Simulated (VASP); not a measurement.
# Mesh, vacuum, cutoff and functional for a few sheets of WS2, part 5 of 5

How far does the level below the vacuum of a few sheets of WS2 depend on the numerical settings, and how far on the functional?

VASP 6.6.1, plane waves and PAW; the level of theory is named at each step.

So far. Step 18 (Another level, functional optB88-vdW, disp nonlocal): Against the base run its depth below the vacuum changes by +0.26 eV. Step 19 (Another level, functional r2SCAN, disp none): Against the base run its depth below the vacuum changes by +0.18 eV.

### Step 20. Comparing the runs

Times are for 4 MPI ranks of Intel Xeon 6975P-C (Granite Rapids), shared host. The series side by side:

| no. | functional | highest filled level below the vacuum (eV) | time | memory (GiB) |
| --- | --- | --- | --- | --- |
| 1 | LDA | 5.551 | 5.6 s | 0.64 |
| 2 | PBEsol | 5.349 | 7.4 s | 0.72 |
| 3 | RPBE | 5.235 | 7.2 s | 0.7 |
| 4 | optB88-vdW | 5.578 | 54 s | 1.5 |
| 5 | r2SCAN | 5.496 | 19 s | 0.73 |

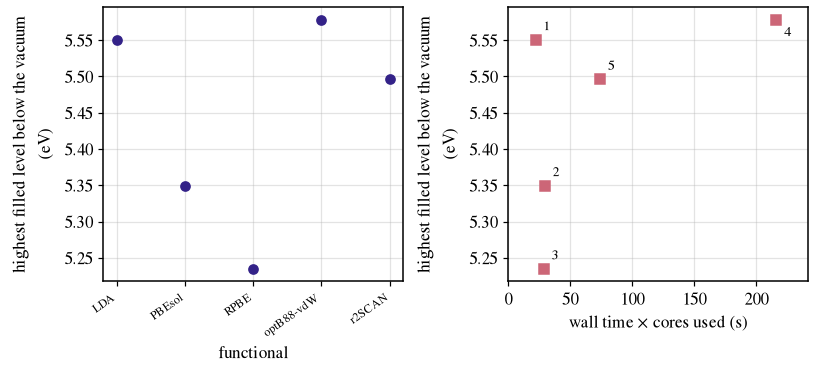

The series as plots; the last panel sets the first result against cost, with the runs numbered as in the table.

### Step 21. With spin orbit coupling

This step: PBE, spin-orbit coupling, no spin polarisation; plane waves and PAW (S, W) (VASP 6.6.1).

For heavy elements spin-orbit coupling shifts the highest filled levels.

Input file INCAR:

```
SYSTEM = WS2
PREC = Normal
ENCUT = 350
EDIFF = 1E-06
NELM = 120
ISMEAR = 0
SIGMA = 0.05
LREAL = .FALSE.
ALGO = Normal
GGA = PE
LNONCOLLINEAR = .TRUE.
MAGMOM = 0 0 0 0 0 0 0 0 0 0 0 0 0 0 0 0 0 0
NBANDS = 48
GGA_COMPAT = .FALSE.
LASPH = .TRUE.
LSORBIT = .TRUE.
LMAXMIX = 4
LORBIT = 11
LWAVE = .FALSE.
LCHARG = .FALSE.
KPAR = 4
IDIPOL = 3
LDIPOL = .TRUE.
DIPOL = 0.5 0.5 0.5
LVHAR = .TRUE.
LVACPOTAV = .TRUE.
```

Input file POSCAR:

```
WS2
1.0
    3.1800000000      0.0000000000      0.0000000000
   -1.5900000000      2.7539607840      0.0000000000
    0.0000000000      0.0000000000     24.3750000000
S W
4 2
Direct
    0.3333333330      0.6666666670      0.6923076920
    0.3333333330      0.6666666670      0.5641025640
    0.6666666670      0.3333333330      0.4358974360
    0.6666666670      0.3333333330      0.3076923080
    0.6666666670      0.3333333330      0.6282051280
    0.3333333330      0.6666666670      0.3717948720
```

Input file KPOINTS:

```
Automatic mesh
0
Gamma
9 9 1
0 0 0
```

The projector-augmented-wave data sets are S and W (PBE family, release 64).

Run with:

```bash
$ mpirun -np 4 vasp_ncl
```

Log:

```text
[... set-up lines as in an earlier step ...]
 entering main loop
       N       E                     dE             d eps       ncg     rms          rms(c)
DAV:   1     0.212685212447E+03    0.21269E+03   -0.11673E+04  1184   0.896E+02
DAV:   2    -0.243410609972E+02   -0.23703E+03   -0.22920E+03  1584   0.227E+02
DAV:   3    -0.496119404702E+02   -0.25271E+02   -0.24906E+02  1384   0.797E+01
DAV:   4    -0.505617584955E+02   -0.94982E+00   -0.94459E+00  1680   0.165E+01
[...]
DAV:  23    -0.477202104042E+02   -0.55987E-05   -0.31544E-07   976   0.161E-03    0.172E-03
DAV:  24    -0.477202117952E+02   -0.13910E-05   -0.66352E-08   848   0.860E-04    0.618E-04
DAV:  25    -0.477202121578E+02   -0.36267E-06   -0.20849E-08   704   0.473E-04
 [... a notice as in an earlier step ...]

   1 F= -.47720212E+02 E0= -.47720212E+02  d E =-.207708E-13  mag=    -0.0000    -0.0000     0.0000
```

It took 37 s on 4 MPI ranks of Intel Xeon 6975P-C (Granite Rapids), shared host; peak memory 1.5 GiB.

From OUTCAR (step 21):

```text
  Total        0.4335029      0.4335029      1.3666136      0.0000000      0.0000000     -0.0000000
  in kB        3.2536670      3.2536670     10.2571525      0.0000000      0.0000000     -0.0000000
  external PRESSURE =       5.5881622 kB  Pullay stress =       0.0000000 kB

 POSITION                                       TOTAL-FORCE (eV/Angst)
 -----------------------------------------------------------------------------------
     -0.00000      1.83597     16.87500         0.000000      0.000000      0.164063
     -0.00000      1.83597     13.75000         0.000000      0.000000     -0.073198
      1.59000      0.91799     10.62500         0.000000     -0.000000      0.073198
      1.59000      0.91799      7.50000        -0.000000     -0.000000     -0.164063
      1.59000      0.91799     15.31250        -0.000000      0.000000      0.031857
     -0.00000      1.83597      9.06250         0.000000     -0.000000     -0.031857
 -----------------------------------------------------------------------------------
    total drift:                                0.000000     -0.000000      0.000000

  FREE ENERGIE OF THE ION-ELECTRON SYSTEM (eV)
  ---------------------------------------------------
  free  energy   TOTEN  =       -47.7202121578 eV

  energy  without entropy=      -47.7202121578  energy(sigma->0) =      -47.72021216

 magnetization (x)
# of ion       s       p       d       tot
------------------------------------------
    1        0.000   0.000   0.000   0.000
    2       -0.000   0.000   0.000  -0.000
    3        0.000  -0.000   0.000  -0.000
    4        0.000   0.000   0.000   0.000
    5        0.000   0.000   0.000   0.000
    6        0.000  -0.000   0.000  -0.000
--------------------------------------------------
tot         -0.000  -0.000   0.000  -0.000

 magnetization (y)
# of ion       s       p       d       tot
------------------------------------------
    1        0.000   0.000   0.000   0.000
    2       -0.000   0.000   0.000   0.000
    3        0.000   0.000   0.000   0.000
    4        0.000   0.000   0.000   0.000
    5       -0.000  -0.000   0.000   0.000
    6        0.000  -0.000   0.000   0.000
--------------------------------------------------
tot         -0.000   0.000   0.000   0.000

 magnetization (z)
# of ion       s       p       d       tot
------------------------------------------
    1        0.000   0.000   0.000   0.000
    2        0.000   0.000   0.000   0.000
    3        0.000   0.000   0.000   0.000
    4        0.000   0.000   0.000   0.000
    5        0.000   0.000   0.000   0.000
    6        0.000   0.000   0.000   0.000
--------------------------------------------------
tot          0.000   0.000   0.000   0.000

[... 1 part as in an earlier step ...]

[... 2 further parts left out ...]
[key lines of the parts left out:]
E-fermi :   0.6506
```

This step gave:

```yaml
electronic_cycles: 25
free_energy_toten: -47.72 eV
fermi_energy: 0.6506 eV
vacuum_levels: 5.708, 5.708 eV
ionisation_potentials_of_the_upper_and_lower_face: 5.3, 5.3 eV
electron_affinities_of_the_upper_and_lower_face: 3.941, 3.941 eV
highest_filled_level_below_the_vacuum: 5.3 eV
gap_on_the_k_mesh: 1.359 eV
least_direct_gap_on_the_k_mesh: 1.548 eV
```

The spin moment in the PAW sphere vanishes on all atoms.

Against the base run its depth below the vacuum changes by -0.02 eV.

### Step 22. The ladder

Times are for 4 MPI ranks of Intel Xeon 6975P-C (Granite Rapids), shared host. The runs compared:

| no. | run | electronic cycles | bands | free energy (TOTEN) (eV) | pressure (GPa) | eigenvalues first band | time | memory (GiB) |
| --- | --- | --- | --- | --- | --- | --- | --- | --- |
| 1 | base run | 24 | 24 | -47.40 | 0.5796 | 7 | 8 s | 0.71 |
| 2 | series over the cutoff | 23 | 24 | -47.23 | -1.983 | 7 | 4.4 s | 0.52 |
| 3 | series over the cutoff | 23 | 24 | -47.35 | 0.2510 | 7 | 5.8 s | 0.61 |
| 4 | series over the smearing | 24 | 24 | -47.40 | 0.5796 | 7 | 7.4 s | 0.74 |
| 5 | series over the smearing | 24 | 24 | -47.40 | 0.5799 | 7 | 7.4 s | 0.72 |
| 6 | with spin orbit coupling | 25 | 48 | -47.72 | 0.5588 | 25 | 37 s | 1.5 |

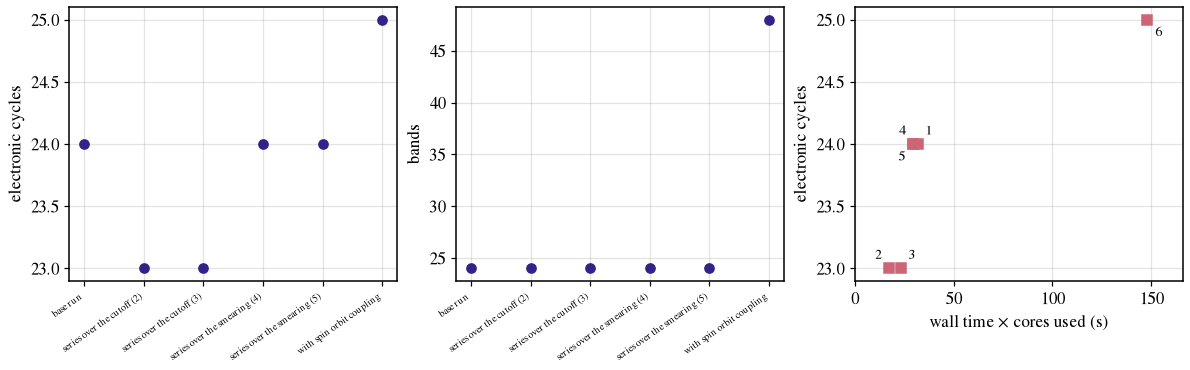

The series as plots; the last panel sets the first result against cost, with the runs numbered as in the table.

### Step 23. All runs together

This step: slab, study of settings, base PBE; plane waves and PAW (VASP 6.6.1).

This step runs nothing: it gathers the runs above.

This step gave:

| Property | Result |
| --- | --- |
| highest filled level below the vacuum | 5.317 eV |

Energies of other functionals are not comparable and are left out. All runs:

| change from the base run | level below the vacuum (eV) | shift (eV) | energy change (meV/atom) | core seconds |
| --- | --- | --- | --- | --- |
| base | 5.317 | 0 | 0 | 32 |
| mesh 3 x 3 | 5.335 | 0.019 | 10.8 | 19.2 |
| mesh 6 x 6 | 5.316 | 0 | 0.7 | 24.8 |
| mesh 12 x 12 | 5.316 | 0 | -0.1 | 38.4 |
| vacuum 5 A | - | - | -0.4 | 16 |
| vacuum 8 A | 5.284 | -0.033 | -0.2 | 20 |
| vacuum 24 A | 5.318 | 0.001 | 0.1 | 41.6 |
| cutoff 210 eV | 5.31 | -0.006 | 28.5 | 17.6 |
| cutoff 280 eV | 5.315 | -0.001 | 8.7 | 23.2 |
| smearing 0.02 eV | 5.317 | 0 | 0 | 29.6 |
| smearing 0.4 eV | 5.317 | 0 | 0.1 | 29.6 |
| LDA | 5.551 | 0.234 | - | 22.4 |
| PBEsol | 5.349 | 0.033 | - | 29.6 |
| RPBE | 5.235 | -0.082 | - | 28.8 |
| optB88-vdW | 5.578 | 0.262 | - | 216 |
| r2SCAN | 5.496 | 0.18 | - | 74.4 |
| spin-orbit coupling | 5.3 | -0.017 | - | 148 |

### Step 24. Summary of results

* highest filled level below the vacuum: 5.32 eV

**Reading.** The base run puts the highest filled level 5.32 eV below the vacuum at the upper face. Among the meshes tried the largest shift is 0.02 eV (mesh 3 x 3, at 0.6 times the cost). Among the vacuum widths the largest shift is -0.03 eV (vacuum 8 A, at 0.62 times the cost). The lower cutoffs shift it by about 0.01 eV or less. The smearing widths shift it by about 0.01 eV or less. With vacuum 5 A no flat vacuum forms, so no level is given there, and the line on vacuum widths holds for the others alone. The functionals span 0.34 eV, from RPBE to optB88-vdW. The program warns that it found no field-free region at its default tolerance, also in runs whose level could not be checked against a flat part of the potential; that adds doubt to those levels. The thickness of the slab was not varied, and the small cell can't reconstruct. Costs come from a shared host, and the base run also writes a finer density of states, so small ratios mean little. All runs hold the atoms as cut and share one family of PAW data sets, so relaxation and each functional's own lattice are left out.

[Lines on the potential files, build, host, timing and source positions are cut from VASP's logs without a mark.]

[Logs are printed without paths, hosts, clocks, repeated set-up lines and the standing remarks that a program may print on its own settings, such as how far it seeks lower states.]

[Hosts, paths, dates, database ids (printed as entryN), source tags and the programs' standing remarks are cut or masked in the printed files.]

[Runs that stopped without an error message from VASP are left out.]

[In band tables of VASP the shares of atoms and orbitals are scaled to a sum of 1 inside the atoms' spheres.]
